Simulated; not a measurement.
# Si₃S₂: single-point calculation

System: Si₃S₂ (P-3m1, 5 atoms in the cell).
Method: DFT PBE, scalar-relativistic, plane waves, PAW, no spin polarisation.

The structure was made by a generator, so it may or may not be a known phase. Figures and captions count atoms from 1; the log counts them from 0 in places.

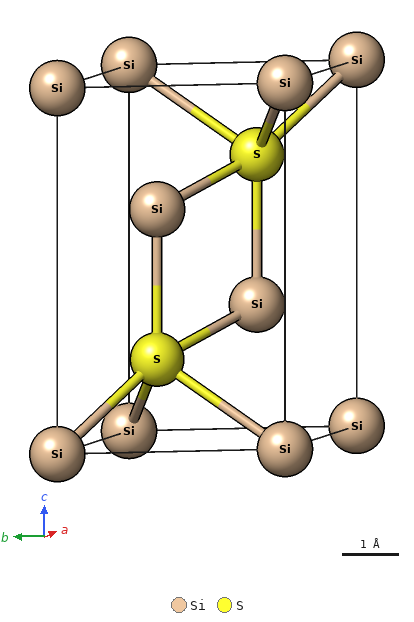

The structure as given in the input (ball-and-stick view of the cell of the calculation, seen at an oblique angle). Near neighbours in the crystal (not all of them lie inside the picture): Si has 4 S at 2.55 to 2.70 Å; Si has 6 S at 2.86 Å; S has 7 Si at 2.55 to 2.86 Å.

Input file:
```yaml
crystal:
  lattice:
    - [4.17393511, 0.0, 0.0]
    - [-2.08696756, 3.61473384, 0.0]
    - [0.0, 0.0, 6.60073226]
  atoms:
    - { symbol: Si, position: [0.66666667, 0.33333333, 0.35725731] }
    - { symbol: Si, position: [0.33333333, 0.66666667, 0.64274269] }
    - { symbol: Si, position: [0.0, 0.0, 0.0] }
    - { symbol: S, position: [0.66666667, 0.33333333, 0.76703906] }
    - { symbol: S, position: [0.33333333, 0.66666667, 0.23296094] }
basis:
  ecutwfc: 420
kpoints:
  mp_grid: { grid: [6, 6, 4] }
hamiltonian:
  xc: pbe
scf:
  occupations: { method: gaussian, width: 0.1 }
  lower_state_search: "off"
output:
  forces: true
  stress: true
  eigenvalues: true
```

Hardware: 1 thread of AMD EPYC (Zen 3), 189 GiB of memory available, shared host.

Run as:
```bash
dft run input.yaml --threads 1 --pin off --max-ram 2560MiB --backend cpu --events-out ev --progress --plain --runs-dir out
```

The program's output:
```
Engine: dft, x86_64-unknown-linux-gnu
Pseudopotentials: kind: paw
Pseudopotential: Si, paw, valence charge 4, recommended cutoff 420 eV (normal), Si.paw
Pseudopotential: S, paw, valence charge 6, recommended cutoff 420 eV (normal), S.paw
Functional definition: PBE
  parameter kappa = 0.804
  parameter beta = 0.06672455060314922
  exchange = pbe_x(kappa = kappa, mu = beta*pi^2/3)
  correlation = pbe_c(beta = beta)
Crystal: 5 atoms, lattice volume = 99.590 Å³
Basis set: ecut = 420 eV, 1925 PW (Γ), exchange–correlation on 60×60×90 points (8 copies of the dense FFT grid, shifted against one another)
Bands: 17, of which v1, the nominal top of the filled ones, is band 12 counted from 1 (11 counted from 0)
Symmetry: 12 space group operations
Space group: P-3m1 (ITA 164), of the structure as read, at distance tolerance 4.6e-5 Å
k-points: 24 of 144
Non-local potential: Si, projectors of the file, l = 0: 2, l = 1: 2, l = 2: 2
Non-local potential: S, projectors of the file, l = 0: 2, l = 1: 2, l = 2: 2
PAW form: soft (Blöchl's): semilocal exchange-correlation on the pseudo side does not see the compensation charge
PAW one-centre angular grid: Si, 110 points (default); XC on 64 Gauss nodes
PAW one-centre angular grid: S, 110 points (default); XC on 64 Gauss nodes
Initial density: superposition of atomic densities (neutral atoms: chi_scale 0, normalization atom), corrected by the library's trained network
Initial wavefunctions: pseudopotential atomic-orbital guess
Functional: x = pbe(κ = 0.804, μ = 0.2195149727645171), c = pbe(β = 0.06672455060314922)
SCF iter   1: F=—  HF=-3707.823557 eV  |F-HF|=—  |Δ(HF+E_count)|=         —  Δρ=4.22e-3  dr2=3.27e-2  ethr=1.77e-3  ⟨swp⟩=6.2  Hψ=2348  notcnv=0
preconditioner: auto → Resta (q_TF=auto, 2.152 Å⁻¹)  ε∞=6.4  [insulator: Δε(μ)=0.109 eV  Ē_g=7.848 eV  σ=0.100 eV  W_gap=0.52  n_scr=22 (ndim 8)  ℏωp=18.2 eV  f_vac=0.000  D(μ)=2.83/eV (n_scr^D=22)  ε∞_Penn≈6.4]
SCF iter   2: F=—  HF=-3707.816344 eV  |F-HF|=—  |Δ(HF+E_count)|=   7.21e-3  Δρ=1.55e-3  dr2=3.12e-3  ethr=1.36e-4  ⟨swp⟩=1.7  Hψ=751  notcnv=0
preconditioner: auto → Kerker (q_TF=auto, 2.152 Å⁻¹)  [metal: Δε(μ)=0.084 eV  Ē_g=7.863 eV  σ=0.100 eV  W_gap=0.42  n_scr=22 (ndim 8)  ℏωp=18.2 eV  f_vac=0.000  D(μ)=3.09/eV (n_scr^D=22)]
SCF iter   3: F=—  HF=-3707.816029 eV  |F-HF|=—  |Δ(HF+E_count)|=   3.15e-4  Δρ=6.23e-4  dr2=5.28e-4  ethr=1.30e-5  ⟨swp⟩=2.0  Hψ=615  notcnv=0
SCF iter   4: F=—  HF=-3707.816078 eV  |F-HF|=—  |Δ(HF+E_count)|=   4.97e-5  Δρ=1.29e-4  dr2=2.66e-5  ethr=2.20e-6  ⟨swp⟩=2.7  Hψ=689  notcnv=0
SCF iter   5: F=—  HF=-3707.815993 eV  |F-HF|=—  |Δ(HF+E_count)|=   8.50e-5  Δρ=3.54e-5  dr2=2.00e-6  ethr=1.11e-7  ⟨swp⟩=2.5  Hψ=681  notcnv=0
SCF iter   6: F=—  HF=-3707.815995 eV  |F-HF|=—  |Δ(HF+E_count)|=   1.33e-6  Δρ=8.42e-6  dr2=2.74e-7  ethr=8.35e-9  ⟨swp⟩=2.2  Hψ=647  notcnv=0
SCF iter   7: F=-3707.815995 eV  HF=-3707.815995 eV  |F-HF|=1.45e-9  |Δ(HF+E_count)|=   4.06e-8  Δρ=3.77e-6  dr2=3.65e-8  ethr=4.17e-10  ⟨swp⟩=5.6  Hψ=1782  notcnv=0
SCF 1 converged in 7 iterations: F = -3707.815995 eV  dr2 = 3.65e-8
  greatest PAW one-centre occupation: 0.884 electrons in one spin orbital (limit 2), on the S atom at site 4 (counted from 0), in its partial waves of l = 0
```

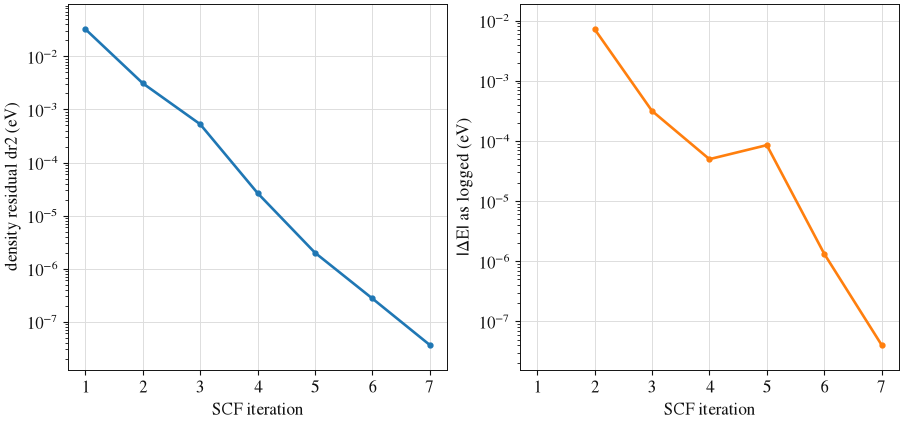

Convergence of the self-consistent field: density residual dr2 and size of the energy change against the SCF iteration. The residual falls at every step.

```
SCF converged after 7 iterations
Free energy (F): -3707.815995 eV
Harris-Foulkes:  -3707.815995 eV  (|F-HF|=1.45e-9)
Internal energy: -3707.800510 eV  (E = F + TS)
E sigma→0 (E₀):  -3707.808252 eV
Entropy (-TS):   -0.015485 eV (-3.097 meV/atom)
Fermi energy:    7.270556 eV
--- Per-component energies (eV) ---
  E_band       = 21.374601
  E_kinetic    = 319.644093
  E_local      = -285.294257  (includes V_loc(G=0)·N_el)
  E_nonlocal   = 137.666349
  E_hartree    = 86.215336
  E_xc         = -355.650296
  E_vxc        = -309.199953  (∫ρ·V_xc dr)
  E_paw        = -2735.080599  (= ΣΔE_a)
  E_vpaw       = -13.872121  (= ΣTr[D̂ρ^β])
  E_aug_tail   = 0.000030  (compensation charges beyond the density's cutoff)
  E_ewald      = -875.301166
  E_smearing   = -0.015485  (= −TS)
  E_closure    = 0.000000  (closes the sum)
  Σ components = -3707.815995   (vs F -3707.815995, Δ=0.00e0)
--- Forces (eV/Å), atoms counted from 1 ---
  atom   1  Si     0.00000000    -0.00000000    -0.09232901
  atom   2  Si    -0.00000000     0.00000000     0.09232901
  atom   3  Si    -0.00000000     0.00000000     0.00000000
  atom   4  S      0.00000000    -0.00000000     0.52667078
  atom   5  S     -0.00000000     0.00000000    -0.52667078
  max |Σ_I F_I| component: 1.11e-16 eV/Å
--- Stress (GPa, compression-positive) ---
       -1.412846       0.000000      -0.000000
        0.000000      -1.412846      -0.000000
       -0.000000      -0.000000      -1.733210
  P = ⅓ Tr σ = -1.5196 GPa (-15.196 kbar)
--- Band table (eV; the first three rows and the last of 24) ---
  k-point 0: bands = ["-8.1052", "-7.0364", "-1.8377", "1.4907", "2.3030", "2.5075", "2.5075", "3.1827", "3.1827", "3.7426", "6.3135", "6.7936", "6.7936", "7.9549", "7.9549", "8.1277", "8.1998"]
  k-point 1: bands = ["-7.9830", "-7.2366", "-1.4171", "0.8604", "2.4296", "2.5695", "2.5695", "3.1237", "3.1237", "4.0987", "5.6240", "6.5946", "6.5946", "7.9067", "8.0266", "8.0266", "9.0739"]
  k-point 2: bands = ["-7.6976", "-7.5949", "-0.6194", "-0.0742", "2.5889", "2.6518", "2.6518", "3.0434", "3.0434", "4.3279", "5.1322", "6.4506", "6.4506", "7.9270", "7.9990", "7.9990", "9.6273"]
  k-point 23: bands = ["-6.7939", "-6.7939", "-1.7223", "-1.7223", "-1.0268", "0.5300", "2.6981", "2.6981", "4.3271", "4.8346", "4.8346", "7.1584", "8.2686", "8.2686", "9.0785", "9.4981", "9.4981"]
```

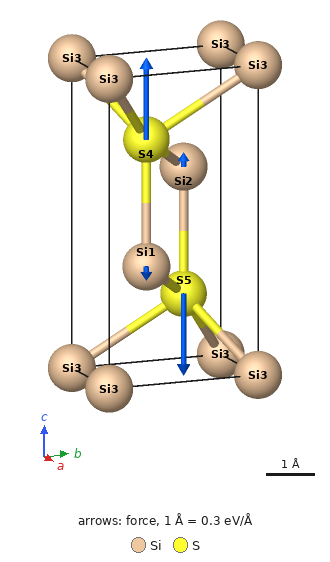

Forces on the atoms as blue arrows (ball-and-stick view of the cell of the calculation, seen slightly off an axis; atoms are numbered from 1 in the order of the input). The largest act on S4, S5 (0.53 eV/Å). The geometry is not a stationary point of this energy.

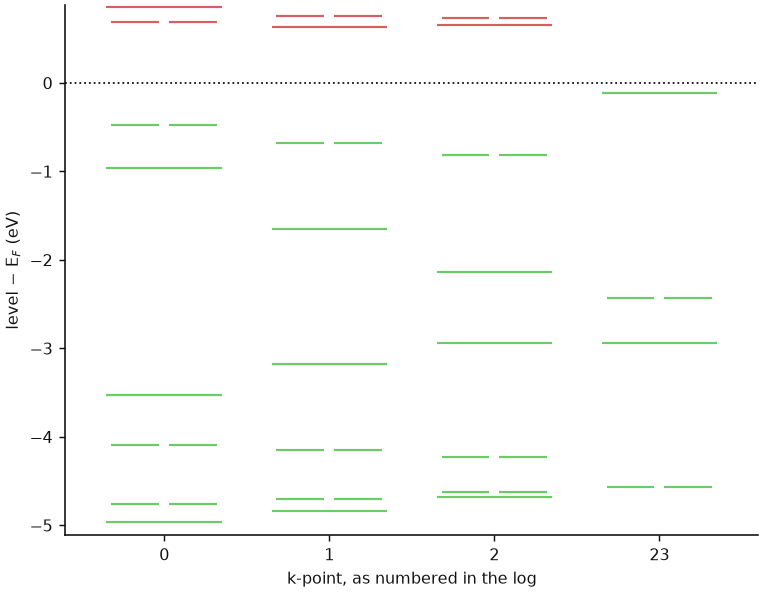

Kohn–Sham levels near the Fermi level (dotted) at the few k-points that the log prints; levels within 0.02 eV of each other stand side by side. The system is metallic on the full mesh.

Results in brief:

```tsv
quantity	value
outcome	converged
space group (tolerance 0.01 Å)	P-3m1 (164)
electrons treated	24
free energy	−3707.8160 eV
Fermi energy	7.271 eV
gap on the k-point mesh	none (metallic)
pressure	−1.52 GPa
largest force (length of the vector)	0.527 eV/Å
wall time	9.7 s (CPU time 5.9 s; the host was busy)
peak memory	0.36 GiB
```
